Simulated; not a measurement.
Geometry relaxation of PtTeSe (part 1 of 2)

The run: geometry relaxation of PtTeSe (3 atoms in the cell). Method and program: DFT PBE, scalar-relativistic, plane waves, PAW, no spin polarisation.

The structure was made by a generator, so it may or may not be a known phase.

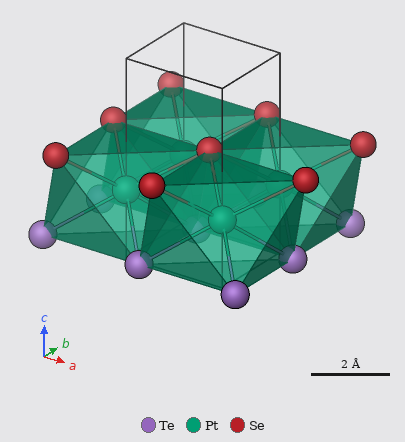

Figure 1. The starting structure (polyhedral view of the cell of the calculation, seen slightly off an axis; polyhedra are completed across the faces of the cell).

## Key numbers

| quantity | value |
| --- | --- |
| outcome | converged |
| space group (tolerance 0.01 Å) | P3m1 (156) |
| electrons treated | 50 |
| free energy | −24973.1729 eV |
| Fermi energy | 11.981 eV |
| gap on the k-point mesh | none (metallic) |
| pressure | −0.66 GPa |
| final volume | 72.99 Å³ |
| largest force (length of the vector) at the end | 0.003 eV/Å |
| final cell | a = 3.953 Å, b = 3.953 Å, c = 5.394 Å, α = 90.00°, β = 90.00°, γ = 120.00° |
| hardware | 1 thread of Intel Xeon (Granite Rapids), 128 GiB of memory available, shared host |
| wall time | 90 s |
| peak memory | 0.59 GiB |

## Notes

Spin–orbit coupling is left out, which matters for Pt.

## Input
```yaml
crystal:
  lattice:
    - [3.991895258, 0.0, 0.0]
    - [-1.995947629, 3.4570827027, 0.0]
    - [0.0, 0.0, 5.2889528846]
  atoms:
    - { symbol: Te, position: [0.3333333333, 0.6666666667, 0.0764350625] }
    - { symbol: Pt, position: [0.0, 0.0, 0.3416319117] }
    - { symbol: Se, position: [0.6666666667, 0.3333333333, 0.5819330259] }
basis:
  ecutwfc: 420
kpoints:
  mp_grid: { grid: [12, 12, 10] }
hamiltonian:
  xc: pbe
scf:
  occupations: { method: gaussian, width: 0.1 }
output:
  forces: true
  stress: true
  eigenvalues: true
relax:
  adjacent_minimum: "off"
  f_tol: 0.01
  max_steps: 30
  cell: { stress_tol: 0.1, fix: [volume] }
```

Command:
```bash
dft run input.yaml --threads 1 --pin off --max-ram 2560MiB --backend cpu --events-out ev --progress --plain --runs-dir out
```

## What the program printed
```
Engine: dft, x86_64-unknown-linux-gnu
Pseudopotentials: kind: paw
Pseudopotential: Te, paw, valence charge 16, recommended cutoff 420 eV (normal), Te.paw
Pseudopotential: Pt, paw, valence charge 18, recommended cutoff 420 eV (normal), Pt.paw
Pseudopotential: Se, paw, valence charge 16, recommended cutoff 420 eV (normal), Se.paw
Functional definition: PBE
  parameter kappa = 0.804
  parameter beta = 0.06672455060314922
  exchange = pbe_x(kappa = kappa, mu = beta*pi^2/3)
  correlation = pbe_c(beta = beta)
Crystal: 3 atoms, lattice volume = 72.989 Å³
Basis set: ecut = 420 eV, 1421 PW (Γ), exchange–correlation on 54×54×72 points (8 copies of the dense FFT grid, shifted against one another)
Bands: 30, of which v1, the nominal top of the filled ones, is band 25 counted from 1 (24 counted from 0)
Symmetry: 6 space group operations
Space group: P3m1 (ITA 156), of the structure as read, at distance tolerance 4.2e-5 Å
k-points: 162 of 1440 (time reversal used)
Non-local potential: Te, projectors of the file, l = 0: 2, l = 1: 2, l = 2: 2, l = 3: 2
Non-local potential: Pt, projectors of the file, l = 0: 3, l = 1: 2, l = 2: 2, l = 3: 1
Non-local potential: Se, projectors of the file, l = 0: 2, l = 1: 2, l = 2: 3, l = 3: 1
PAW form: soft (Blöchl's): semilocal exchange-correlation on the pseudo side does not see the compensation charge
PAW one-centre angular grid: Te, 590 points (default); XC on 64 Gauss nodes
PAW one-centre angular grid: Pt, 590 points (default); XC on 64 Gauss nodes
PAW one-centre angular grid: Se, 590 points (default); XC on 64 Gauss nodes
Initial density: superposition of atomic densities (neutral atoms: chi_scale 0, normalization atom), corrected by the library's trained network
Initial wavefunctions: pseudopotential atomic-orbital guess
Functional: x = pbe(κ = 0.804, μ = 0.2195149727645171), c = pbe(β = 0.06672455060314922)
SCF iter   1: F=—  HF=-24973.157976 eV  |F-HF|=—  |Δ(HF+E_count)|=         —  Δρ=2.14e-3  dr2=3.01e-3  ethr=1.77e-3  ⟨swp⟩=6.1  Hψ=20295  notcnv=0
preconditioner: auto → LDOS  [metal: Δε(μ)=0.021 eV  Ē_g=9.020 eV  σ=0.100 eV  W_gap=0.12  n_scr=22 (ndim 8)  ℏωp=20.4 eV  f_vac=0.032  D(μ)=0.99/eV (n_scr^D=2)  β→1.0]
SCF iter   2: F=—  HF=-24973.159025 eV  |F-HF|=—  |Δ(HF+E_count)|=   1.05e-3  Δρ=1.14e-3  dr2=1.40e-3  ethr=6.02e-6  ⟨swp⟩=2.0  Hψ=10114  notcnv=0  defer=3
SCF iter   3: F=—  HF=-24973.158654 eV  |F-HF|=—  |Δ(HF+E_count)|=   3.71e-4  Δρ=2.55e-4  dr2=6.51e-5  ethr=2.80e-6  ⟨swp⟩=2.0  Hψ=7342  notcnv=0  defer=3
SCF iter   4: F=—  HF=-24973.158650 eV  |F-HF|=—  |Δ(HF+E_count)|=   3.96e-6  Δρ=6.11e-5  dr2=2.51e-6  ethr=1.30e-7  ⟨swp⟩=2.0  Hψ=7349  notcnv=0  defer=3
SCF iter   5: F=—  HF=-24973.158652 eV  |F-HF|=—  |Δ(HF+E_count)|=   2.29e-6  Δρ=1.36e-5  dr2=1.12e-7  ethr=5.02e-9  ⟨swp⟩=2.0  Hψ=7032  notcnv=0  defer=3
SCF iter   6: F=-24973.158652 eV  HF=-24973.158652 eV  |F-HF|=8.02e-9  |Δ(HF+E_count)|=   1.51e-7  Δρ=3.69e-6  dr2=1.07e-8  ethr=2.00e-10  ⟨swp⟩=8.2  Hψ=20974  notcnv=0
SCF 1 converged in 6 iterations: F = -24973.158652 eV  dr2 = 1.07e-8
  greatest PAW one-centre occupation: 1.000 electrons in one spin orbital (limit 2), on the Pt atom at site 1 (counted from 0), in its partial waves of l = 0
relax step   1: F+E_penalty+E_count = -24973.15865250 eV  Δ(F+E_penalty+E_count) = +0.000e0 eV  max|allowed force component| = 3.036e-1 eV/Å  Δτ_max = 0.0000 Å  P = -2.800 GPa  Ω = 72.989 Å³  fix = [volume]  reactions: volume -2.800 GPa  (6 SCF iters, dr2 threshold 1.00e-7 eV, accepted)
Initial density: handed on by an earlier stage of this run
Initial wavefunctions: those handed on with the density
iter 1 solved again at ethr=6.50e-5 eV; its pass at ethr=3.10e-3 eV (dr2=3.25e-2 eV) is discarded
SCF iter   1: F=—  HF=-24973.133311 eV  |F-HF|=—  |Δ(HF+E_count)|=         —  Δρ=7.05e-3  dr2=2.80e-2  ethr=6.50e-5  ⟨swp⟩=1.1  Hψ=25286  notcnv=0
preconditioner: auto → LDOS  [metal: Δε(μ)=0.054 eV  Ē_g=9.280 eV  σ=0.100 eV  W_gap=0.28  n_scr=22 (ndim 8)  ℏωp=20.4 eV  f_vac=0.051  D(μ)=0.84/eV (n_scr^D=2)  β→1.0]
SCF iter   2: F=—  HF=-24973.132450 eV  |F-HF|=—  |Δ(HF+E_count)|=   8.61e-4  Δρ=4.02e-3  dr2=2.19e-2  ethr=5.60e-5  ⟨swp⟩=2.0  Hψ=9072  notcnv=0
SCF iter   3: F=—  HF=-24973.127052 eV  |F-HF|=—  |Δ(HF+E_count)|=   5.40e-3  Δρ=5.27e-4  dr2=2.38e-4  ethr=4.39e-5  ⟨swp⟩=2.0  Hψ=6941  notcnv=0
SCF iter   4: F=—  HF=-24973.127078 eV  |F-HF|=—  |Δ(HF+E_count)|=   2.61e-5  Δρ=1.90e-4  dr2=4.25e-5  ethr=4.77e-7  ⟨swp⟩=2.0  Hψ=8064  notcnv=0
SCF iter   5: F=—  HF=-24973.127068 eV  |F-HF|=—  |Δ(HF+E_count)|=   9.75e-6  Δρ=3.88e-5  dr2=1.06e-6  ethr=8.49e-8  ⟨swp⟩=2.0  Hψ=7449  notcnv=0
SCF iter   6: F=-24973.127069 eV  HF=-24973.127069 eV  |F-HF|=3.17e-8  |Δ(HF+E_count)|=   3.10e-7  Δρ=1.15e-5  dr2=1.11e-7  ethr=6.00e-10  ⟨swp⟩=6.9  Hψ=23142  notcnv=0
SCF 2 converged in 6 iterations: F = -24973.127069 eV  dr2 = 1.11e-7
relax step   2: F+E_penalty+E_count = -24973.12706874 eV  Δ(F+E_penalty+E_count) = +3.158e-2 eV  max|allowed force component| = 8.291e-1 eV/Å  Δτ_max = 0.1038 Å  P = +2.183 GPa  Ω = 72.989 Å³  energy of the carried Pulay correction = +5.006e-18 eV  fix = [volume]  (6 SCF iters, dr2 threshold 3.00e-7 eV, rejected (line search))
iter 1 solved again at ethr=2.29e-5 eV; its pass at ethr=3.10e-3 eV (dr2=1.15e-2 eV) is discarded
SCF iter   1: F=—  HF=-24973.174607 eV  |F-HF|=—  |Δ(HF+E_count)|=         —  Δρ=4.88e-3  dr2=1.25e-2  ethr=2.29e-5  ⟨swp⟩=1.5  Hψ=22103  notcnv=0
preconditioner: auto → LDOS  [metal: Δε(μ)=0.007 eV  Ē_g=9.116 eV  σ=0.100 eV  W_gap=0.04  n_scr=22 (ndim 8)  ℏωp=20.4 eV  f_vac=0.038  D(μ)=0.95/eV (n_scr^D=2)  β→1.0]
SCF iter   2: F=—  HF=-24973.174332 eV  |F-HF|=—  |Δ(HF+E_count)|=   2.74e-4  Δρ=2.58e-3  dr2=9.32e-3  ethr=2.29e-5  ⟨swp⟩=2.0  Hψ=9062  notcnv=0
SCF iter   3: F=—  HF=-24973.171947 eV  |F-HF|=—  |Δ(HF+E_count)|=   2.39e-3  Δρ=3.56e-4  dr2=1.13e-4  ethr=1.86e-5  ⟨swp⟩=2.0  Hψ=6816  notcnv=0
SCF iter   4: F=—  HF=-24973.171941 eV  |F-HF|=—  |Δ(HF+E_count)|=   5.28e-6  Δρ=1.44e-4  dr2=2.29e-5  ethr=2.25e-7  ⟨swp⟩=2.0  Hψ=8137  notcnv=0
SCF iter   5: F=—  HF=-24973.171927 eV  |F-HF|=—  |Δ(HF+E_count)|=   1.46e-5  Δρ=2.39e-5  dr2=3.31e-7  ethr=4.58e-8  ⟨swp⟩=2.0  Hψ=7448  notcnv=0
SCF iter   6: F=—  HF=-24973.171931 eV  |F-HF|=—  |Δ(HF+E_count)|=   3.67e-6  Δρ=6.61e-6  dr2=3.37e-8  ethr=6.62e-10  ⟨swp⟩=2.1  Hψ=6913  notcnv=0
SCF iter   7: F=—  HF=-24973.171931 eV  |F-HF|=—  |Δ(HF+E_count)|=   1.87e-8  Δρ=2.05e-6  dr2=4.16e-9  ethr=6.74e-11  ⟨swp⟩=2.0  Hψ=8147  notcnv=0
SCF iter   8: F=—  HF=-24973.171931 eV  |F-HF|=—  |Δ(HF+E_count)|=   1.50e-9  Δρ=5.76e-7  dr2=3.31e-10  ethr=8.32e-12  ⟨swp⟩=2.0  Hψ=6666  notcnv=0
SCF iter   9: F=-24973.171931 eV  HF=-24973.171931 eV  |F-HF|=3.64e-12  |Δ(HF+E_count)|=  1.13e-10  Δρ=1.84e-7  dr2=2.90e-11  ethr=1.00e-12  ⟨swp⟩=5.1  Hψ=18566  notcnv=0
SCF 3 converged in 9 iterations: F = -24973.171931 eV  dr2 = 2.90e-11
relax step   3: F+E_penalty+E_count = -24973.17193054 eV  Δ(F+E_penalty+E_count) = -1.328e-2 eV  max|allowed force component| = 4.616e-2 eV/Å  Δτ_max = 0.0320 Å  P = -1.125 GPa  Ω = 72.989 Å³  energy of the carried Pulay correction = -2.503e-18 eV  fix = [volume]  reactions: volume -1.125 GPa  (9 SCF iters, accepted)
Basis set: ecut = 420 eV, 1423 PW (Γ), exchange–correlation on 54×54×72 points (8 copies of the dense FFT grid, shifted against one another)
iter 1 solved again at ethr=7.65e-7 eV; its pass at ethr=3.10e-3 eV (dr2=3.83e-4 eV) is discarded
SCF iter   1: F=—  HF=-24973.172903 eV  |F-HF|=—  |Δ(HF+E_count)|=         —  Δρ=7.31e-4  dr2=3.25e-4  ethr=7.65e-7  ⟨swp⟩=2.1  Hψ=27856  notcnv=0
preconditioner: auto → LDOS  [metal: Δε(μ)=0.016 eV  Ē_g=9.130 eV  σ=0.100 eV  W_gap=0.09  n_scr=22 (ndim 8)  ℏωp=20.4 eV  f_vac=0.039  D(μ)=0.93/eV (n_scr^D=2)  β→1.0]
SCF iter   2: F=—  HF=-24973.172889 eV  |F-HF|=—  |Δ(HF+E_count)|=   1.38e-5  Δρ=3.60e-4  dr2=1.62e-4  ethr=6.51e-7  ⟨swp⟩=2.0  Hψ=8129  notcnv=0
SCF iter   3: F=—  HF=-24973.172853 eV  |F-HF|=—  |Δ(HF+E_count)|=   3.59e-5  Δρ=6.27e-5  dr2=3.55e-6  ethr=3.24e-7  ⟨swp⟩=2.0  Hψ=6451  notcnv=0
SCF iter   4: F=-24973.172853 eV  HF=-24973.172853 eV  |F-HF|=8.97e-8  |Δ(HF+E_count)|=   3.65e-7  Δρ=1.31e-5  dr2=1.51e-7  ethr=4.44e-10  ⟨swp⟩=4.4  Hψ=25138  notcnv=0
SCF 4 converged in 4 iterations: F = -24973.172853 eV  dr2 = 1.51e-7
relax step   4: F+E_penalty+E_count = -24973.17285294 eV  Δ(F+E_penalty+E_count) = -9.224e-4 eV  max|allowed force component| = 2.231e-2 eV/Å  Δτ_max = 0.0067 Å  P = -0.657 GPa  Ω = 72.989 Å³  energy of the carried Pulay correction = +5.006e-18 eV  fix = [volume]  reactions: volume -0.657 GPa  (4 SCF iters, dr2 threshold 2.22e-7 eV, accepted)
iter 1 solved again at ethr=1.87e-8 eV; its pass at ethr=3.10e-3 eV (dr2=9.37e-6 eV) is discarded
SCF iter   1: F=—  HF=-24973.172898 eV  |F-HF|=—  |Δ(HF+E_count)|=         —  Δρ=2.10e-4  dr2=8.24e-6  ethr=1.87e-8  ⟨swp⟩=3.0  Hψ=24817  notcnv=0
preconditioner: auto → LDOS  [metal: Δε(μ)=0.020 eV  Ē_g=9.130 eV  σ=0.100 eV  W_gap=0.11  n_scr=22 (ndim 8)  ℏωp=20.4 eV  f_vac=0.039  D(μ)=0.93/eV (n_scr^D=2)  β→1.0]
SCF iter   2: F=—  HF=-24973.172895 eV  |F-HF|=—  |Δ(HF+E_count)|=   2.64e-6  Δρ=3.22e-5  dr2=1.28e-6  ethr=1.65e-8  ⟨swp⟩=2.0  Hψ=8424  notcnv=0
SCF iter   3: F=—  HF=-24973.172895 eV  |F-HF|=—  |Δ(HF+E_count)|=   1.86e-7  Δρ=1.84e-5  dr2=6.36e-7  ethr=2.57e-9  ⟨swp⟩=2.0  Hψ=8753  notcnv=0
SCF iter   4: F=—  HF=-24973.172895 eV  |F-HF|=—  |Δ(HF+E_count)|=   1.52e-7  Δρ=7.14e-6  dr2=7.57e-8  ethr=1.27e-9  ⟨swp⟩=2.0  Hψ=5949  notcnv=0
SCF iter   5: F=-24973.172895 eV  HF=-24973.172895 eV  |F-HF|=3.39e-9  |Δ(HF+E_count)|=   2.08e-8  Δρ=1.53e-6  dr2=3.93e-9  ethr=6.22e-11  ⟨swp⟩=5.6  Hψ=19184  notcnv=0
SCF 5 converged in 5 iterations: F = -24973.172895 eV  dr2 = 3.93e-9
relax step   5: F+E_penalty+E_count = -24973.17289472 eV  Δ(F+E_penalty+E_count) = -4.178e-5 eV  max|allowed force component| = 2.592e-3 eV/Å  Δτ_max = 0.0013 Å  P = -0.665 GPa  Ω = 72.989 Å³  fix = [volume]  reactions: volume -0.665 GPa  (5 SCF iters, dr2 threshold 3.11e-8 eV, accepted)
Basis set: ecut = 420 eV, 1423 PW (Γ), exchange–correlation on 54×54×80 points (8 copies of the dense FFT grid, shifted against one another)
Initial wavefunctions: pseudopotential atomic-orbital guess (no wavefunctions were taken with the density)
iter 1 solved again at ethr=2.85e-7 eV; its pass at ethr=3.10e-3 eV (dr2=1.43e-4 eV) is discarded
SCF iter   1: F=—  HF=-24973.172301 eV  |F-HF|=—  |Δ(HF+E_count)|=         —  Δρ=2.15e-4  dr2=8.09e-7  ethr=2.85e-7  ⟨swp⟩=3.9  Hψ=32281  notcnv=0
preconditioner: auto → LDOS  [metal: Δε(μ)=0.020 eV  Ē_g=9.130 eV  σ=0.100 eV  W_gap=0.11  n_scr=22 (ndim 8)  ℏωp=20.4 eV  f_vac=0.038  D(μ)=0.93/eV (n_scr^D=2)  β→1.0]
SCF iter   2: F=—  HF=-24973.172871 eV  |F-HF|=—  |Δ(HF+E_count)|=   5.70e-4  Δρ=7.80e-6  dr2=4.41e-8  ethr=1.62e-9  ⟨swp⟩=2.6  Hψ=7901  notcnv=0
SCF iter   3: F=—  HF=-24973.172871 eV  |F-HF|=—  |Δ(HF+E_count)|=   1.61e-9  Δρ=3.77e-6  dr2=1.89e-8  ethr=8.81e-11  ⟨swp⟩=2.0  Hψ=8666  notcnv=0
SCF iter   4: F=—  HF=-24973.172871 eV  |F-HF|=—  |Δ(HF+E_count)|=   3.52e-9  Δρ=1.04e-6  dr2=3.88e-10  ethr=3.78e-11  ⟨swp⟩=2.0  Hψ=7454  notcnv=0
SCF iter   5: F=-24973.172871 eV  HF=-24973.172871 eV  |F-HF|=2.18e-11  |Δ(HF+E_count)|=  4.37e-11  Δρ=1.73e-7  dr2=1.52e-11  ethr=1.00e-12  ⟨swp⟩=6.0  Hψ=20880  notcnv=0
SCF 6 converged in 5 iterations: F = -24973.172871 eV  dr2 = 1.52e-11
relax step   6: F+E_penalty+E_count = -24973.17287085 eV  Δ(F+E_penalty+E_count) = +2.387e-5 eV  max|allowed force component| = 2.526e-3 eV/Å  Δτ_max = 0.0000 Å  P = -0.665 GPa  Ω = 72.989 Å³  fix = [volume]  reactions: volume -0.665 GPa  stress off target by 2.31e-3 GPa on what of the cell is left free  SCF on the basis re-selected at this cell (its energy is not comparable with the rows above)  (5 SCF iters)
```
